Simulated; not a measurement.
**A series of single points on Al2O3**

System: Al2O3 (P-6m2, 5 atoms in the cell).
Method: DFT LDA+D3(BJ), scalar-relativistic, plane waves, PAW, no spin polarisation.

The 8 runs differ only in the geometry, by a strain of the cell at fixed fractional positions. Against run 5, the strain is εxx = −0.34 η, εyy = −0.34 η and εzz = η. The structure derives from a Materials Project entry.

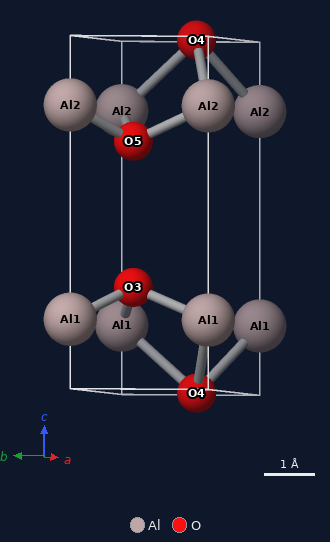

Figure 1. The structure of run 5 (ball-and-stick view of the cell of the calculation, seen at an oblique angle; atoms are numbered from 1 in the order of the input).

## Input of run 5
```yaml
crystal:
  lattice:
    - [2.8005, 0.0, 0.0]
    - [-1.40025, 2.4253041433, 0.0]
    - [0.0, 0.0, 7.0956]
  atoms:
    - { symbol: Al, position: [0.0, 0.0, 0.1965910739] }
    - { symbol: Al, position: [0.0, 0.0, 0.8034089261] }
    - { symbol: O, position: [0.3333333333, 0.6666666667, 0.2931479054] }
    - { symbol: O, position: [0.6666666667, 0.3333333333, 0.0] }
    - { symbol: O, position: [0.3333333333, 0.6666666667, 0.7068520946] }
basis:
  ecutwfc: 520.0
kpoints:
  mp_grid: { grid: [9, 9, 4] }
hamiltonian:
  xc: lda
  dispersion: d3bj
scf:
  occupations: { method: gaussian, width: 0.05 }
output:
  forces: true
  stress: true
  eigenvalues: true
```

Command:
```bash
dft run input.yaml --threads 1 --pin off --max-ram 2048MiB --backend cpu --events-out ev --progress --plain --runs-dir out
```

Lattice vectors (Å) and fractional positions of run 5:
```
   2.800500    0.000000    0.000000
  -1.400250    2.425304    0.000000
   0.000000    0.000000    7.095600
Al  0.000000  0.000000  0.196591
Al  0.000000  0.000000  0.803409
O   0.333333  0.666667  0.293148
O   0.666667  0.333333  0.000000
O   0.333333  0.666667  0.706852
```

Run 3 differs from it as follows:
```diff
-    - [2.8005, 0.0, 0.0]
-    - [-1.40025, 2.4253041433, 0.0]
-    - [0.0, 0.0, 7.0956]
+    - [2.864, 0.0, 0.0]
+    - [-1.432, 2.4802967564, 0.0]
+    - [0.0, 0.0, 6.6272]
```

## Results, with one run withheld

| run | strain parameter η (%) | free energy per atom, from the lowest run given (meV) | pressure (GPa) | gap on the mesh (eV) |
| --- | --- | --- | --- | --- |
| 1 | −11.0018 | 96.68 | 0.76 | 3.47 |
| 2 | −8.8031 | 50.88 | 0.12 | 3.84 |
| 3 | −6.6013 | ? | ? | ? |
| 4 | −4.4006 | 0.13 | −0.22 | 4.50 |
| 5 | 0.0000 | 0.00 | 0.46 | 5.05 |
| 6 | 2.1987 | 17.74 | 1.13 | 5.27 |
| 7 | 4.4006 | 46.95 | 2.02 | 5.45 |
| 8 | 6.6013 | 87.32 | 3.10 | 5.22 |

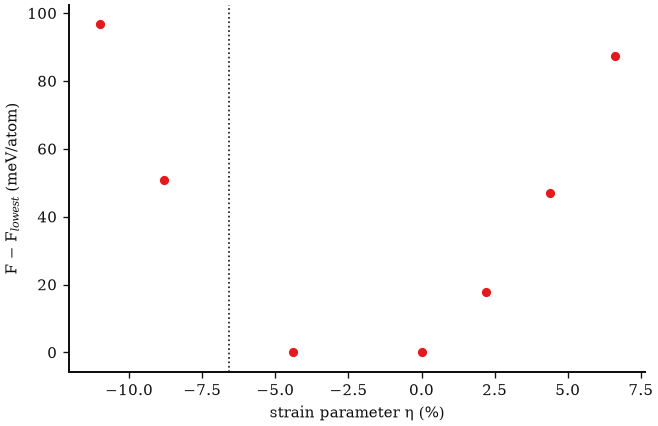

Figure 2. Free energy per atom of the runs given; the dotted line marks run 3.

Fit the runs given and predict run 3.

A cubic polynomial in the coordinate, fitted to the 7 runs given, misses them by at most 0.14 meV per atom. With x = η + 1.5721, it reads F = −5.6387 + 1.5838 x + 1.253 x² − 0.0068755 x³ (meV per atom). At run 3 it gives 18.96 meV per atom, and the run itself gives 18.90. The fit has its minimum at η = −2.2008 %. The gap on the mesh lies between 3.47 eV (run 1) and 5.45 eV (run 7); run 3 has 4.18 eV. These are gaps of this functional on this mesh, which can miss the band edges; they aren't the measured gap.

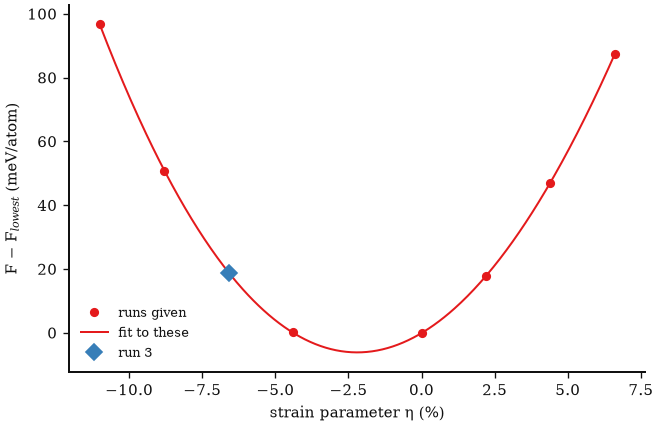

Figure 3. The fit and the withheld run.

## Output, shortened to warnings, some set-up lines, iterations and results (run 3)
```
Warning: the engine holds no damping parameters fitted to this dispersion correction and functional, so the run takes those fitted to pbe (hamiltonian.dispersion, under Limitations)
Basis set: ecut = 520 eV, 1321 PW (Γ)
Symmetry: 12 space group operations
k-points: 36 of 324 (time reversal used)
Initial density: superposition of atomic densities (neutral atoms: chi_scale 0, normalization atom), corrected by the library's trained network
[...]
SCF iter   1: F=—  HF=-2699.533152 eV  |F-HF|=—  |Δ(HF+E_count)|=         —  Δρ=1.44e-2  dr2=8.46e-2  ethr=1.77e-3  ⟨swp⟩=6.1  Hψ=3731  notcnv=0
SCF iter   2: F=—  HF=-2699.511533 eV  |F-HF|=—  |Δ(HF+E_count)|=   2.16e-2  Δρ=7.16e-3  dr2=1.27e-2  ethr=3.52e-4  ⟨swp⟩=2.6  Hψ=1416  notcnv=0  defer=36
SCF iter   3: F=—  HF=-2699.507476 eV  |F-HF|=—  |Δ(HF+E_count)|=   4.06e-3  Δρ=1.90e-3  dr2=7.51e-4  ethr=5.28e-5  ⟨swp⟩=2.0  Hψ=1080  notcnv=0
SCF iter   4: F=—  HF=-2699.507302 eV  |F-HF|=—  |Δ(HF+E_count)|=   1.74e-4  Δρ=1.13e-3  dr2=4.72e-4  ethr=3.13e-6  ⟨swp⟩=2.1  Hψ=936  notcnv=0
SCF iter   5: F=—  HF=-2699.507184 eV  |F-HF|=—  |Δ(HF+E_count)|=   1.18e-4  Δρ=1.25e-4  dr2=4.13e-6  ethr=1.97e-6  ⟨swp⟩=2.4  Hψ=877  notcnv=0
SCF iter   6: F=—  HF=-2699.507182 eV  |F-HF|=—  |Δ(HF+E_count)|=   1.25e-6  Δρ=4.61e-5  dr2=5.04e-7  ethr=1.72e-8  ⟨swp⟩=2.1  Hψ=949  notcnv=0
SCF iter   7: F=-2699.507182 eV  HF=-2699.507182 eV  |F-HF|=1.15e-8  |Δ(HF+E_count)|=   4.60e-8  Δρ=1.00e-5  dr2=2.23e-8  ethr=4.17e-10  ⟨swp⟩=6.2  Hψ=2892  notcnv=0
SCF 1 converged in 7 iterations: F = -2699.507182 eV  dr2 = 2.23e-8
SCF converged after 7 iterations
Free energy (F): -2699.507182 eV
Harris-Foulkes:  -2699.507182 eV  (|F-HF|=1.15e-8)
Internal energy: -2699.507182 eV  (E = F + TS)
E sigma→0 (E₀):  -2699.507182 eV
Fermi energy:    8.530873 eV
--- Per-component energies (eV) ---
  E_band       = -10.127649
  E_kinetic    = 587.679662
  E_local      = -1203.077996  (includes V_loc(G=0)·N_el)
  E_nonlocal   = 171.137918
  E_hartree    = 450.389019
  E_xc         = -301.620453
  E_vxc        = -345.351884  (∫ρ·V_xc dr)
  E_paw        = -1330.653620  (= ΣΔE_a)
  E_vpaw       = -121.296814  (= ΣTr[D̂ρ^β])
  E_aug_tail   = 0.002246  (compensation charges beyond the density's cutoff)
  E_ewald      = -1072.695188
  E_disp       = -1.070967  (pairwise vdW)
  E_core_change = 0.402198  (= ΣΔE_core)
  E_smearing   = -0.000000  (= −TS)
  E_closure    = -0.000000  (closes the sum)
  Σ components = -2699.507182   (vs F -2699.507182, Δ=0.00e0)
--- Forces (eV/Å), atoms counted from 1 ---
  atom   1  Al     0.00000000    -0.00000000     0.92003812
  atom   2  Al     0.00000000    -0.00000000    -0.92003812
  atom   3  O     -0.00000000     0.00000000     0.17326725
  atom   4  O      0.00000000    -0.00000000     0.00000000
  atom   5  O     -0.00000000     0.00000000    -0.17326725
  max |Σ_I F_I| component: 5.00e-16 eV/Å
--- Stress (GPa, compression-positive) ---
       -7.162627       0.000000       0.000000
        0.000000      -7.162627       0.000000
        0.000000       0.000000      13.746290
  P = ⅓ Tr σ = -0.1930 GPa (-1.930 kbar)
```

Notes on the run: the dispersion correction has no parameters fitted for this combination and takes those fitted for PBE.

Timing: 8 timed runs behind this (LDA+D3(BJ) single point; inputs of 5 atoms) took 3.8 to 5.6 s of wall time each (median 3.9 s), on one thread of Intel Xeon Platinum 8259CL (Skylake/Cascade Lake). The hosts were shared, so the times are rough. The program was a development build.
